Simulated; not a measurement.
**Single-point calculation, with input and output: HfSb4Mo**

- system: HfSb4Mo (Cm, 6 atoms in the cell)
- method: DFT r2SCAN, scalar-relativistic, plane waves, PAW, no spin polarisation

The structure derives from a Materials Project entry. It belongs to a series of runs on one base structure; here: bands on a fine mesh, Fermi surface. Figures and captions count atoms from 1; the log counts them from 0 in places.

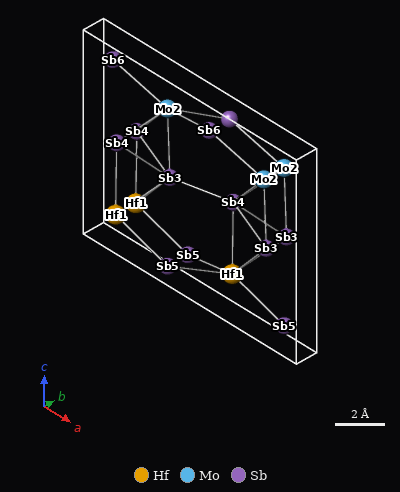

Fig. 1: The input geometry (ball-and-stick view of the cell 2 times as large as that of the calculation, set on its symmetry axes, seen slightly off an axis; atoms are numbered from 1 in the order of the input).

## Input
```yaml
crystal:
  lattice:
    - [5.1591043641, -1.8334448057, 0.0]
    - [5.1591043641, 1.8334448057, 0.0]
    - [-4.1804685916, 0.0, 7.3257522048]
  atoms:
    - { symbol: Hf, position: [0.15139457, 0.15139457, 0.19076082] }
    - { symbol: Mo, position: [0.84752243, 0.84752243, 0.80810168] }
    - { symbol: Sb, position: [0.85895083, 0.85895083, 0.47689534] }
    - { symbol: Sb, position: [0.15648264, 0.15648264, 0.54616524] }
    - { symbol: Sb, position: [0.39565867, 0.39565867, 0.09418353] }
    - { symbol: Sb, position: [0.59103555, 0.59103555, 0.8838944] }
basis:
  ecutwfc: 500
  ecutrho_ratio: 4
kpoints:
  mp_grid: { grid: [8, 8, 4] }
hamiltonian:
  xc: r2scan
scf:
  occupations: { method: gaussian, width: 0.05 }
output:
  forces: true
  stress: true
  eigenvalues: true
  eigenstates:
    nscf_kmesh: { grid: [14, 14, 6] }
    de_dk: true
    e_range: [-2.5, 2.633318603211]
  write_density: true
  write_potential: true
  elf: true
  volumetric_format: npy
```

Launch command:
```bash
dft run input.yaml --threads 8 --pin off --max-ram 15360MiB --backend cpu --events-out ev --progress --plain --runs-dir out
```

## The program's output
```
Engine: dft, aarch64-unknown-linux-gnu
Pseudopotentials: kind: paw
Pseudopotential: Hf, paw, valence charge 26, recommended cutoff 500 eV (meta_gga), Hf.paw
Pseudopotential: Mo, paw, valence charge 14, recommended cutoff 500 eV (meta_gga), Mo.paw
Pseudopotential: Sb, paw, valence charge 15, recommended cutoff 500 eV (meta_gga), Sb.paw
Functional definition: r2SCAN
  parameter k0 = 0.174
  parameter k1 = 0.065
  parameter a1 = 4.9479
  exchange = r2scan_x(k0 = k0, k1 = k1, a1 = a1)
  correlation = r2scan_c
Crystal: 6 atoms, lattice volume = 138.588 Å³
Basis set: ecut = 500 eV, 3507 PW (Γ), exchange–correlation on 160×160×256 points (64 copies of the dense FFT grid, shifted against one another)
Bands: 60, of which v1, the nominal top of the filled ones, is band 50 counted from 1 (49 counted from 0)
Symmetry: 2 space group operations
Space group: Cm (ITA 8), of the structure as read, at distance tolerance 5.2e-5 Å
k-points: 78 of 256 (time reversal used)
Non-local potential: Hf, projectors of the file, l = 0: 3, l = 1: 2, l = 2: 2, l = 3: 3
Non-local potential: Mo, projectors of the file, l = 0: 3, l = 1: 2, l = 2: 2, l = 3: 1
Non-local potential: Sb, projectors of the file, l = 0: 2, l = 1: 2, l = 2: 2, l = 3: 2
PAW form: soft (Blöchl's): semilocal exchange-correlation on the pseudo side does not see the compensation charge
PAW frozen core: Hf, regenerated for the run's functional (the file was generated under x = pbe(κ = 0.804, μ = 0.2195149727645171), c = pbe(β = 0.06672455060314922))
PAW frozen core: Mo, regenerated for the run's functional (the file was generated under x = pbe(κ = 0.804, μ = 0.2195149727645171), c = pbe(β = 0.06672455060314922))
PAW frozen core: Sb, regenerated for the run's functional (the file was generated under x = pbe(κ = 0.804, μ = 0.2195149727645171), c = pbe(β = 0.06672455060314922))
PAW one-centre angular grid: Hf, 974 points (default); XC on 160 Gauss nodes
PAW one-centre angular grid: Mo, 590 points (default); XC on 160 Gauss nodes
PAW one-centre angular grid: Sb, 590 points (default); XC on 160 Gauss nodes
Initial density: superposition of atomic densities (neutral atoms: chi_scale 0, normalization atom), corrected by the library's trained network
Initial wavefunctions: pseudopotential atomic-orbital guess
Functional: x = r2scan, c = r2scan; τ floored in thin density (d = 2e-4 eV/Å³)
SCF iter   1: F=—  HF=-46698.562553 eV  |F-HF|=—  |Δ(HF+E_count)|=         —  Δρ=1.33e-2  dr2=6.96e-1  dr2_τ=6.55e-2  ethr=1.77e-3  ⟨swp⟩=6.2  Hψ=16790  notcnv=0  defer=13
preconditioner: auto → Resta (q_TF=auto, 2.584 Å⁻¹)  ε∞=5.3  [insulator: Δε(μ)=0.096 eV  Ē_g=10.117 eV  σ=0.050 eV  W_gap=0.82  n_scr=40 (ndim 8)  ℏωp=20.9 eV  f_vac=0.000  D(μ)=0.42/eV (n_scr^D=0)  ε∞_Penn≈5.3]
SCF iter   2: F=—  HF=-46698.650129 eV  |F-HF|=—  |Δ(HF+E_count)|=   8.76e-2  Δρ=1.27e-2  dr2=7.17e-1  dr2_τ=8.11e-2  ethr=6.96e-4  ⟨swp⟩=2.9  Hψ=7714  notcnv=0  defer=331
SCF iter   3: F=—  HF=-46698.589736 eV  |F-HF|=—  |Δ(HF+E_count)|=   6.04e-2  Δρ=3.89e-3  dr2=1.40e-2  dr2_τ=5.96e-4  ethr=6.96e-4  ⟨swp⟩=2.0  Hψ=5209  notcnv=0  defer=331
SCF iter   4: F=—  HF=-46698.594859 eV  |F-HF|=—  |Δ(HF+E_count)|=   5.12e-3  Δρ=1.15e-3  dr2=4.08e-3  dr2_τ=8.56e-4  ethr=1.40e-5  ⟨swp⟩=2.0  Hψ=8584  notcnv=0  defer=336
SCF iter   5: F=—  HF=-46698.594249 eV  |F-HF|=—  |Δ(HF+E_count)|=   6.10e-4  Δρ=3.08e-4  dr2=1.76e-4  dr2_τ=5.34e-6  ethr=4.08e-6  ⟨swp⟩=2.0  Hψ=6044  notcnv=0  defer=336
SCF iter   6: F=—  HF=-46698.594313 eV  |F-HF|=—  |Δ(HF+E_count)|=   6.42e-5  Δρ=2.62e-4  dr2=1.09e-4  dr2_τ=1.77e-5  ethr=1.76e-7  ⟨swp⟩=3.0  Hψ=8687  notcnv=0  defer=336
SCF iter   7: F=—  HF=-46698.594250 eV  |F-HF|=—  |Δ(HF+E_count)|=   6.25e-5  Δρ=6.97e-5  dr2=8.12e-6  dr2_τ=5.91e-7  ethr=1.09e-7  ⟨swp⟩=2.0  Hψ=8244  notcnv=0  defer=336
SCF iter   8: F=—  HF=-46698.594190 eV  |F-HF|=—  |Δ(HF+E_count)|=   6.07e-5  Δρ=1.73e-5  dr2=8.34e-7  dr2_τ=3.90e-8  ethr=8.12e-9  ⟨swp⟩=2.0  Hψ=8562  notcnv=0  defer=336
SCF iter   9: F=—  HF=-46698.594190 eV  |F-HF|=—  |Δ(HF+E_count)|=   1.16e-7  Δρ=4.64e-6  dr2=5.08e-8  dr2_τ=2.08e-9  ethr=8.34e-10  ⟨swp⟩=2.0  Hψ=8244  notcnv=0  defer=336
SCF iter  10: F=—  HF=-46698.594190 eV  |F-HF|=—  |Δ(HF+E_count)|=   1.46e-8  Δρ=1.35e-6  dr2=3.67e-9  dr2_τ=1.35e-10  ethr=5.08e-11  ⟨swp⟩=2.0  Hψ=8244  notcnv=0  defer=336
SCF iter  11: F=—  HF=-46698.594190 eV  |F-HF|=—  |Δ(HF+E_count)|=   1.31e-9  Δρ=6.04e-7  dr2=1.57e-9  dr2_τ=8.41e-11  ethr=3.67e-12  ⟨swp⟩=2.0  Hψ=8245  notcnv=0  defer=336
SCF iter  12: F=—  HF=-46698.594190 eV  |F-HF|=—  |Δ(HF+E_count)|=  7.28e-11  Δρ=4.71e-7  dr2=1.04e-9  dr2_τ=5.43e-11  ethr=1.57e-12  ⟨swp⟩=2.0  Hψ=6044  notcnv=0  defer=336
SCF iter  13: F=—  HF=-46698.594190 eV  |F-HF|=—  |Δ(HF+E_count)|=  5.82e-11  Δρ=1.24e-7  dr2=3.26e-11  dr2_τ=5.51e-12  ethr=1.04e-12  ⟨swp⟩=1.9  Hψ=4686  notcnv=0  defer=336
SCF iter  14: F=—  HF=-46698.594190 eV  |F-HF|=—  |Δ(HF+E_count)|=  7.28e-12  Δρ=6.58e-8  dr2=1.29e-11  dr2_τ=7.28e-13  ethr=1.00e-12  ⟨swp⟩=11.8  Hψ=25590  notcnv=0
SCF iter  15: F=-46698.594190 eV  HF=-46698.594190 eV  |F-HF|=7.28e-12  |Δ(HF+E_count)|=  7.28e-12  Δρ=1.77e-8  dr2=8.54e-13  dr2_τ=1.31e-13  ethr=1.00e-12  ⟨swp⟩=5.0  Hψ=18152  notcnv=0
SCF 1 converged in 15 iterations: F = -46698.594190 eV  dr2 = 8.54e-13
  greatest PAW one-centre occupation: 0.998 electrons in one spin orbital (limit 2), on the Hf atom at site 0 (counted from 0), in its partial waves of l = 3
```

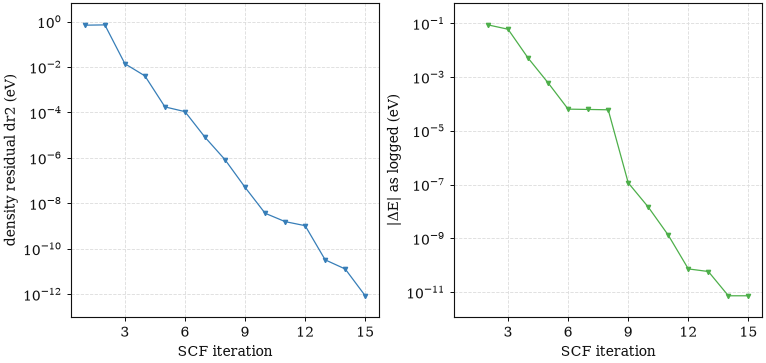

Fig. 2: Convergence of the self-consistent field: density residual dr2 and size of the energy change against the SCF iteration. The residual falls almost steadily, with no more than small rises.

```
NSCF: frozen V_eff on 324 k-points
SCF converged after 15 iterations
Free energy (F): -46698.594190 eV
Harris-Foulkes:  -46698.594190 eV  (|F-HF|=7.28e-12)
Internal energy: -46698.594005 eV  (E = F + TS)
E sigma→0 (E₀):  -46698.594098 eV
Entropy (-TS):   -0.000185 eV (-0.031 meV/atom)
Fermi energy:    14.642095 eV
--- Per-component energies (eV) ---
  E_band       = -710.066347
  E_kinetic    = 1693.681275
  E_local      = -12998.858541  (includes V_loc(G=0)·N_el)
  E_nonlocal   = 351.509400
  E_hartree    = 5952.746664
  E_xc         = -972.302311
  E_vxc        = -961.796752  (∫ρ·V_xc dr)
  E_paw        = -28582.415667  (= ΣΔE_a)
  E_vpaw       = -758.857085  (= ΣTr[D̂ρ^β])
  E_aug_tail   = 0.000000  (compensation charges beyond the density's cutoff)
  E_vtau       = 58.762073  (kinetic-family band-sum trace: ∫τ·v_τ [+ j·A + Jᵃ·Aᵃ] dr)
  E_ewald      = -12145.079292
  E_core_change = 2.124466  (= ΣΔE_core)
  E_smearing   = -0.000185  (= −TS)
  E_closure    = -0.000000  (closes the sum)
  Σ components = -46698.594190   (vs F -46698.594190, Δ=0.00e0)
--- Forces (eV/Å), atoms counted from 1 ---
  atom   1  Hf     0.00244343     0.00000000    -0.00566021
  atom   2  Mo     0.00603440    -0.00000000    -0.01343758
  atom   3  Sb     0.01397502     0.00000000     0.03444824
  atom   4  Sb    -0.01078092    -0.00000000     0.01374573
  atom   5  Sb    -0.00875038     0.00000000    -0.00868520
  atom   6  Sb    -0.00292169    -0.00000000    -0.02041099
  max |Σ_I F_I| component: 1.26e-7 eV/Å
--- Stress (GPa, compression-positive) ---
       -0.090587       0.000000      -0.004034
        0.000000       0.106857      -0.000000
       -0.004034      -0.000000       0.151925
  P = ⅓ Tr σ = 0.0561 GPa (0.561 kbar)
--- Band table (eV; the first three rows and the last of 78) ---
  k-point 0: bands = ["-49.3179", "-48.5227", "-21.9376", "-21.8872", "-21.8404", "-17.4070", "-17.3503", "-17.3134", "-15.3943", "-15.3469", "-15.2813", "-15.2467", "-15.2467", "-15.1922", "-15.1777", "-15.1719", "-15.1657", "-15.1627", "-15.1363", "-15.1175", "-15.1094", "-15.1028", "-15.0992", "-14.9497", "-14.9471", "-14.9065", "-14.8942", "-14.8805", "1.5043", "2.2094", "2.2223", "2.2273", "2.2342", "2.2403", "2.2507", "2.2598", "3.4371", "5.3794", "6.7991", "8.7677", "9.4546", "10.1096", "11.7210", "12.4316", "12.5562", "12.6724", "13.2638", "13.4216", "13.9666", "14.0071", "15.4286", "15.8638", "16.4505", "16.8115", "17.5787", "17.6072", "18.5189", "18.7770", "19.0550", "19.2872"]
  k-point 1: bands = ["-49.3179", "-48.5227", "-21.9376", "-21.8872", "-21.8404", "-17.4070", "-17.3502", "-17.3135", "-15.3943", "-15.3469", "-15.2809", "-15.2467", "-15.2466", "-15.1919", "-15.1778", "-15.1712", "-15.1649", "-15.1637", "-15.1332", "-15.1174", "-15.1136", "-15.1029", "-15.0993", "-14.9497", "-14.9472", "-14.9065", "-14.8943", "-14.8805", "1.6637", "2.2092", "2.2223", "2.2274", "2.2342", "2.2403", "2.2505", "2.2598", "3.0297", "5.6033", "6.8557", "8.9652", "9.6362", "10.0593", "11.7522", "12.1822", "12.3628", "12.7179", "12.9549", "13.4253", "13.8975", "14.1109", "15.4778", "15.9349", "16.3045", "16.4595", "17.5131", "17.6719", "18.5261", "19.0098", "19.3959", "19.4192"]
  k-point 2: bands = ["-49.3179", "-48.5227", "-21.9376", "-21.8872", "-21.8404", "-17.4071", "-17.3502", "-17.3135", "-15.3942", "-15.3470", "-15.2806", "-15.2467", "-15.2465", "-15.1916", "-15.1779", "-15.1703", "-15.1649", "-15.1642", "-15.1266", "-15.1212", "-15.1172", "-15.1030", "-15.0993", "-14.9497", "-14.9472", "-14.9065", "-14.8944", "-14.8805", "1.9420", "2.2080", "2.2223", "2.2279", "2.2342", "2.2390", "2.2490", "2.2598", "2.5630", "5.7543", "6.9076", "9.3309", "9.6533", "10.3923", "10.8949", "12.3414", "12.5155", "12.6737", "12.6837", "13.1842", "13.8944", "14.5776", "14.9796", "15.9740", "16.2038", "16.4274", "17.4919", "17.7721", "18.5246", "18.8622", "19.3054", "19.5910"]
  k-point 77: bands = ["-49.3179", "-48.5227", "-21.9372", "-21.8871", "-21.8422", "-17.4095", "-17.3505", "-17.3112", "-15.4251", "-15.3945", "-15.2752", "-15.2320", "-15.2310", "-15.1898", "-15.1713", "-15.1684", "-15.1556", "-15.1388", "-15.1377", "-15.1183", "-15.1105", "-15.1026", "-15.0996", "-14.9519", "-14.9468", "-14.9086", "-14.8910", "-14.8818", "2.2115", "2.2215", "2.2249", "2.2343", "2.2387", "2.2504", "2.2598", "2.8435", "3.2484", "4.5547", "4.7149", "8.6568", "9.1082", "12.0862", "12.2793", "12.6577", "13.0543", "13.0968", "13.5979", "13.7965", "13.8123", "14.3839", "15.5876", "15.7872", "16.3162", "16.3699", "17.2695", "17.7674", "17.9283", "18.4533", "18.6839", "19.5612"]
--- Fermi surface from the table of eigenstates not read: on its mesh, or on one of the eight of every second point, the electrons fill whole bands (an insulator's do; a metal wants a denser output.eigenstates.nscf_kmesh) ---
```

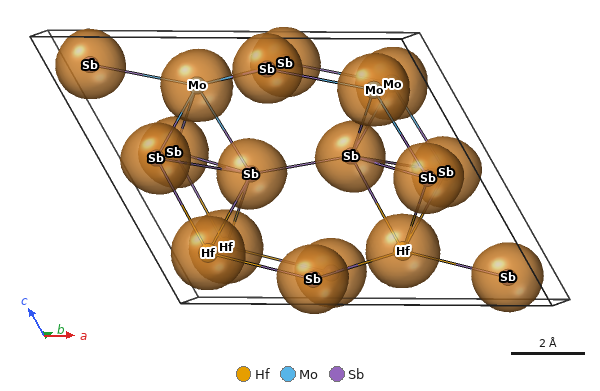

Fig. 3: Isosurface of the valence pseudo-density at 0.6 e/Å³ (orange), seen at an oblique angle. Sticks mark near contacts. The outline is the cell set on symmetry axes. At this value the density breaks into separate islands; it holds about 75 % of the electrons treated as valence (semicore included). It is pinched off along the Sb–Mo (2.79 Å), Sb–Sb (2.83 Å), Hf–Sb (2.94 Å) and Sb–Mo (2.85 Å) contacts. On the grid the lowest density along these lines, outside the cores, is 0.38 e/Å³ (Sb–Mo, 2.79 Å), 0.4 e/Å³ (Sb–Sb, 2.83 Å), 0.29 e/Å³ (Hf–Sb, 2.94 Å) and 0.36 e/Å³ (Sb–Mo, 2.85 Å). The fields are those of the smooth PAW valence density.

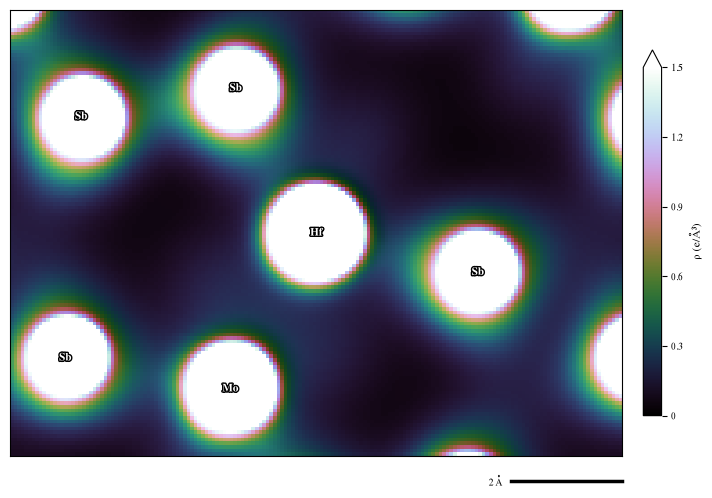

Fig. 4: Valence charge density (pseudo) on the (010) plane of the conventional cell. Sb–Sb (2.83 Å): the density is about 0.4 e/Å³ at the midpoint. Hf–Sb (3.01 Å): ρ at the midpoint is about 0.29 e/Å³. Sb–Mo (3.01 Å): the density is about 0.28 e/Å³ at the midpoint. Away from the nuclei the density in this plane falls to 0.03 e/Å³ at its lowest.

## Results in brief

- outcome: converged
- space group (tolerance 0.01 Å): Cm (8)
- electrons treated: 100
- free energy: −46698.5942 eV
- Fermi energy: 14.642 eV
- gap on the k-point mesh: 0.13 eV
- pressure: 0.06 GPa
- largest force (length of the vector): 0.037 eV/Å
- hardware: 8 threads of Arm Neoverse V1, 24 GiB of memory available, shared host
- wall time: 94 s (CPU time 12 min)
- peak memory: 2.5 GiB

## Notes

Spin–orbit coupling is left out, which matters for Hf.
